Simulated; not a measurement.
Ge: field-gradient calculation

System: Ge (Fd-3m, 2 atoms in the cell).
Method: DFT, PBEsol, plane-wave PAW, default files, scalar-relativistic, no spin polarisation.

It belongs to a series of runs on one base structure; here: functional PBEsol at the relaxed positions. Figures and captions count atoms from 1; the log counts them from 0 in places.

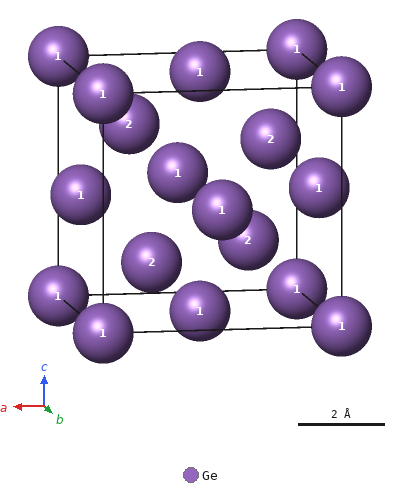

**Figure 1.** The input geometry (spheres-only view of the cell 4 times as large as that of the calculation, set on its symmetry axes, seen at an oblique angle; atoms are numbered from 1 in the order of the input).

## Key numbers

```csv
quantity,value
outcome,converged
space group (tolerance 0.01 Å),Fd-3m (227)
electrons treated,28
free energy,−8506.9931 eV
Fermi energy,8.481 eV
pressure,0.68 GPa
field gradient V_zz (10²¹ V/m²),zero at all sites
largest force (length of the vector),under 0.001 eV/Å
hardware,"1 thread of Intel Xeon (Granite Rapids), 64 GiB of memory available, shared host"
wall time,3.9 s
peak memory,0.44 GiB
```

## The input
```yaml
crystal:
  lattice:
    - [0.0, 2.828675, 2.828675]
    - [2.828675, 0.0, 2.828675]
    - [2.828675, 2.828675, 0.0]
  atoms:
    - { symbol: Ge, position: [0.0, 0.0, 0.0] }
    - { symbol: Ge, position: [0.25, 0.25, 0.25] }
kpoints:
  mp_grid: { grid: [14, 14, 14] }
scf:
  occupations: { method: fermi_dirac, width: 0.05 }
hamiltonian:
  xc: pbesol
  pseudopotentials: { kind: paw }
output:
  forces: true
  stress: true
  populations: true
  efg: { quadrupole_moments_barn: { Ge: -0.196 }, contact_densities: true }
  write_density: true
  write_potential: true
  elf: true
  volumetric_format: npy
```

Run as:
```bash
dft run input.yaml --threads 1 --pin off --max-ram 3072MiB --backend cpu --events-out ev --progress --plain --runs-dir out
```

## What the program printed
```
Engine: dft, x86_64-unknown-linux-gnu
Pseudopotentials: kind: paw
Pseudopotential: Ge, paw, valence charge 14, recommended cutoff 420 eV (normal), Ge.paw
Functional definition: PBEsol
  exchange = pbesol_x
  correlation = pbesol_c
Crystal: 2 atoms, lattice volume = 45.267 Å³
Basis set: ecut = 420 eV, 893 PW (Γ), exchange–correlation on 54×54×54 points (8 copies of the dense FFT grid, shifted against one another)
Bands: 18, of which v1, the nominal top of the filled ones, is band 14 counted from 1 (13 counted from 0)
Symmetry: 48 space group operations
Space group: Fd-3m (ITA 227), of the structure as read, at distance tolerance 3.6e-5 Å
k-points: 104 of 2744
Non-local potential: Ge, projectors of the file, l = 0: 2, l = 1: 2, l = 2: 3, l = 3: 1
PAW form: soft (Blöchl's): semilocal exchange-correlation on the pseudo side does not see the compensation charge
PAW frozen core: Ge, regenerated for the run's functional, and the local potential with it (the file was generated under x = pbe(κ = 0.804, μ = 0.2195149727645171), c = pbe(β = 0.06672455060314922))
PAW one-centre angular grid: Ge, 590 points (default); XC on 64 Gauss nodes
Initial density: superposition of atomic densities (neutral atoms: chi_scale 0, normalization atom), corrected by the library's trained network
Initial wavefunctions: pseudopotential atomic-orbital guess
Functional: x = pbesol(κ = 0.804, μ = 0.12345679012345678), c = pbesol(β = 0.046)
SCF iter   1: F=—  HF=-8506.994462 eV  |F-HF|=—  |Δ(HF+E_count)|=         —  Δρ=2.56e-3  dr2=3.51e-3  ethr=1.77e-3  ⟨swp⟩=6.0  Hψ=8936  notcnv=0
preconditioner: auto → Kerker (q_TF=auto, 2.518 Å⁻¹)  [metal: Δε(μ)=0.113 eV  Ē_g=23.358 eV  σ=0.050 eV  W_gap=0.50  n_scr=14 (ndim 8)  ℏωp=29.2 eV  f_vac=0.080  D(μ)=0.05/eV (n_scr^D=0)]
SCF iter   2: F=—  HF=-8506.993132 eV  |F-HF|=—  |Δ(HF+E_count)|=   1.33e-3  Δρ=1.81e-3  dr2=1.92e-3  ethr=1.25e-5  ⟨swp⟩=1.4  Hψ=2758  notcnv=0
SCF iter   3: F=—  HF=-8506.993242 eV  |F-HF|=—  |Δ(HF+E_count)|=   1.10e-4  Δρ=9.58e-4  dr2=2.20e-4  ethr=6.85e-6  ⟨swp⟩=2.0  Hψ=3329  notcnv=0
SCF iter   4: F=—  HF=-8506.993116 eV  |F-HF|=—  |Δ(HF+E_count)|=   1.26e-4  Δρ=3.26e-4  dr2=1.05e-4  ethr=7.87e-7  ⟨swp⟩=2.0  Hψ=3330  notcnv=0
SCF iter   5: F=—  HF=-8506.993106 eV  |F-HF|=—  |Δ(HF+E_count)|=   9.69e-6  Δρ=1.58e-4  dr2=2.46e-5  ethr=3.74e-7  ⟨swp⟩=2.0  Hψ=3329  notcnv=0
SCF iter   6: F=—  HF=-8506.993112 eV  |F-HF|=—  |Δ(HF+E_count)|=   5.44e-6  Δρ=3.76e-5  dr2=1.26e-6  ethr=8.77e-8  ⟨swp⟩=2.3  Hψ=2665  notcnv=0
SCF iter   7: F=-8506.993113 eV  HF=-8506.993113 eV  |F-HF|=2.15e-8  |Δ(HF+E_count)|=   9.90e-7  Δρ=1.01e-5  dr2=3.16e-8  ethr=3.57e-10  ⟨swp⟩=6.1  Hψ=10938  notcnv=0
SCF 1 converged in 7 iterations: F = -8506.993113 eV  dr2 = 3.16e-8
  greatest PAW one-centre occupation: 0.998 electrons in one spin orbital (limit 2), on the Ge atom at site 1 (counted from 0), in its partial waves of l = 2
```

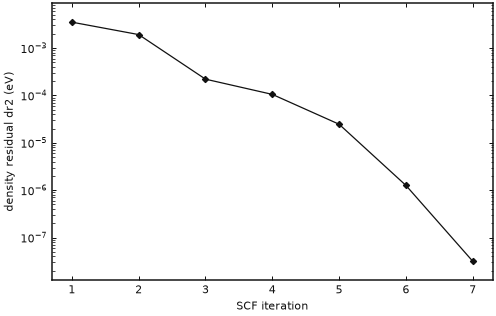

**Figure 2.** Convergence of the self-consistent field: density residual dr2 against the SCF iteration. The residual falls at every step.

```
SCF converged after 7 iterations
Free energy (F): -8506.993113 eV
Harris-Foulkes:  -8506.993113 eV  (|F-HF|=2.15e-8)
Internal energy: -8506.992690 eV  (E = F + TS)
E sigma→0 (E₀):  -8506.992902 eV
Entropy (-TS):   -0.000422 eV (-0.211 meV/atom)
Fermi energy:    8.480692 eV
--- Per-component energies (eV) ---
  E_band       = -302.387593
  E_kinetic    = 223.264421
  E_local      = -4943.842163  (includes V_loc(G=0)·N_el)
  E_nonlocal   = 840.389157
  E_hartree    = 2167.037683
  E_xc         = -150.032210
  E_vxc        = -129.589634  (∫ρ·V_xc dr)
  E_paw        = -3958.288201  (= ΣΔE_a)
  E_vpaw       = -626.699543  (= ΣTr[D̂ρ^β])
  E_aug_tail   = 0.000700  (compensation charges beyond the density's cutoff)
  E_ewald      = -2687.357949
  E_core_change = 1.835872  (= ΣΔE_core)
  E_smearing   = -0.000422  (= −TS)
  E_closure    = -0.000000  (closes the sum)
  Σ components = -8506.993113   (vs F -8506.993113, Δ=0.00e0)
--- Forces (eV/Å), atoms counted from 1 ---
  atom   1  Ge    -0.00000000    -0.00000000     0.00000000
  atom   2  Ge    -0.00000000     0.00000000     0.00000000
  max |Σ_I F_I| component: 4.63e-17 eV/Å
--- Stress (GPa, compression-positive) ---
        0.676332       0.000000      -0.000000
        0.000000       0.676332       0.000000
        0.000000       0.000000       0.676332
  P = ⅓ Tr σ = 0.6763 GPa (6.763 kbar)
--- PAW observables at the nuclei: V_zz in 10²¹ V/m², potentials from the cell's mean, atoms counted from 1 ---
  atom   1  Ge V_zz =    -0.000000   η = 0.0000   by run symmetry: forbidden   C_q = +0.0000 MHz
            electrostatic potential = -4321.372504 V   contact ρ = 209849.260576 e/Å³
  atom   2  Ge V_zz =    +0.000000   η = 0.0000   by run symmetry: forbidden   C_q = -0.0000 MHz
            electrostatic potential = -4321.372504 V   contact ρ = 209849.260576 e/Å³
--- Band table (eV; the first three rows and the last of 104) ---
  k-point 0: bands = ["-16.3672", "-16.3672", "-16.3672", "-16.3309", "-16.3309", "-16.1191", "-16.1191", "-16.1191", "-16.1060", "-16.1060", "-4.3530", "8.4287", "8.4439", "8.4439", "8.4439", "10.9705", "10.9705", "10.9705"]
  k-point 1: bands = ["-16.3705", "-16.3705", "-16.3663", "-16.3265", "-16.3265", "-16.1246", "-16.1246", "-16.1201", "-16.1011", "-16.1011", "-4.2904", "7.1222", "8.3169", "8.3169", "9.3118", "11.1395", "11.1395", "11.2425"]
  k-point 2: bands = ["-16.3770", "-16.3770", "-16.3639", "-16.3169", "-16.3169", "-16.1335", "-16.1335", "-16.1230", "-16.0939", "-16.0939", "-4.1044", "5.7200", "8.0273", "8.0273", "9.4150", "11.5251", "11.5251", "12.1637"]
  k-point 103: bands = ["-16.4144", "-16.4144", "-16.2755", "-16.2755", "-16.2224", "-16.2224", "-16.1897", "-16.1897", "-16.0528", "-16.0528", "-0.3632", "-0.3632", "4.5399", "4.5399", "12.0658", "12.0658", "13.7803", "13.7803"]
--- Löwdin populations: 2 sites ---
  site symbol       q [e]
     0     Ge     13.9814
     1     Ge     13.9814
  spilling = 0.001327 (of n_electrons = 28.000000)
```

## File populations.tsv
```
# site	symbol	l	j	q
# orbitals = lowdin
# n_electrons = 28.000000
# spilling = 0.001327
0	Ge	0_4S	-	1.326382
0	Ge	1_4P	-	2.658782
0	Ge	2_3D	-	9.996262
1	Ge	0_4S	-	1.326382
1	Ge	1_4P	-	2.658782
1	Ge	2_3D	-	9.996262
```

## File rho_z.tsv
```
# z_ang	rho[e/angstrom^3]
# format = dft-planar-average/11
# lattice	0.000000000	2.828675000	2.828675000
# lattice	2.828675000	0.000000000	2.828675000
# lattice	2.828675000	2.828675000	0.000000000
# sites	2
# site	32	0.000000000	0.000000000	0.000000000
# site	32	1.414337500	1.414337500	1.414337500
0.000000	1.471844e0
0.148161	1.340717e0
0.296322	1.032578e0
0.444483	8.225135e-1
0.592645	8.548878e-1
0.740806	1.110028e0
0.888967	1.400848e0
1.037128	1.451610e0
1.185289	1.176615e0
1.333450	7.734051e-1
1.481611	4.602555e-1
1.629772	2.853287e-1
1.777934	1.985693e-1
1.926095	1.536079e-1
2.074256	1.280651e-1
2.222417	1.135507e-1
2.370578	1.057827e-1
2.518739	1.035343e-1
2.666900	1.072253e-1
2.815061	1.164137e-1
2.963223	1.332082e-1
3.111384	1.624908e-1
3.259545	2.149812e-1
3.407706	3.184528e-1
3.555867	5.246770e-1
3.704028	8.717194e-1
3.852189	1.268097e0
```

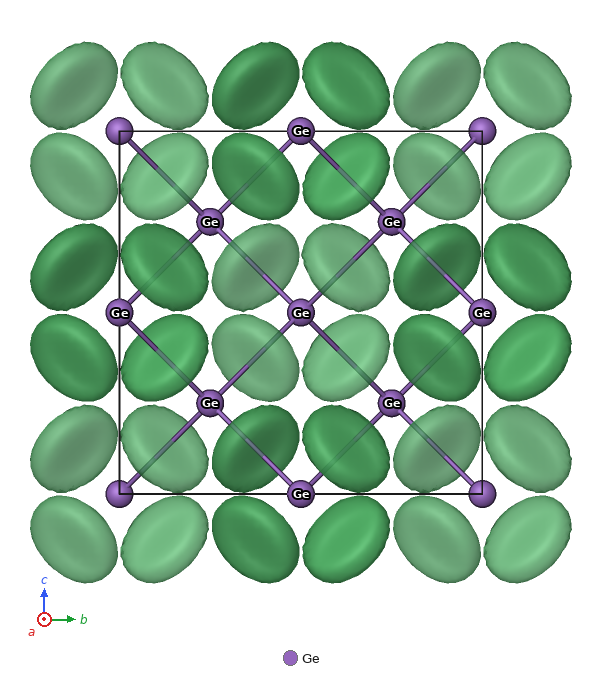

**Figure 3.** Isosurface of the electron localisation function at 0.6 (green), seen along the a axis. Only the valence region is drawn (cores and ρ < 0.01 e/Å³ removed). Sticks mark near contacts. The outline is the cell set on symmetry axes. Along the contacts the grid gives the following. The fields are those of the smooth PAW valence density.

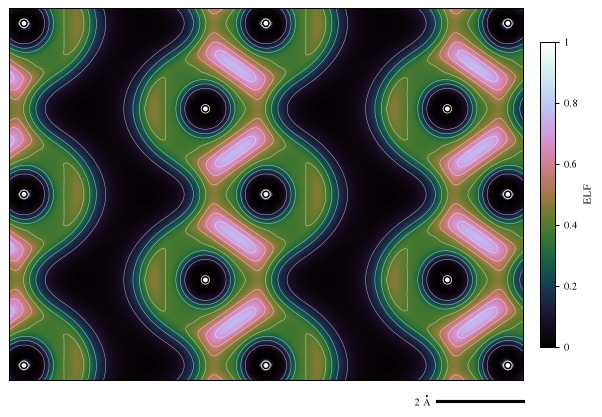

**Figure 4.** ELF on the (110) plane of the conventional cell. Circles mark the nuclei in the plane (Ge). Atoms in the plane: Ge. Ge–Ge (2.45 Å): the ELF peaks at about 0.75 between the atoms, which marks localised, shared-pair bonding.
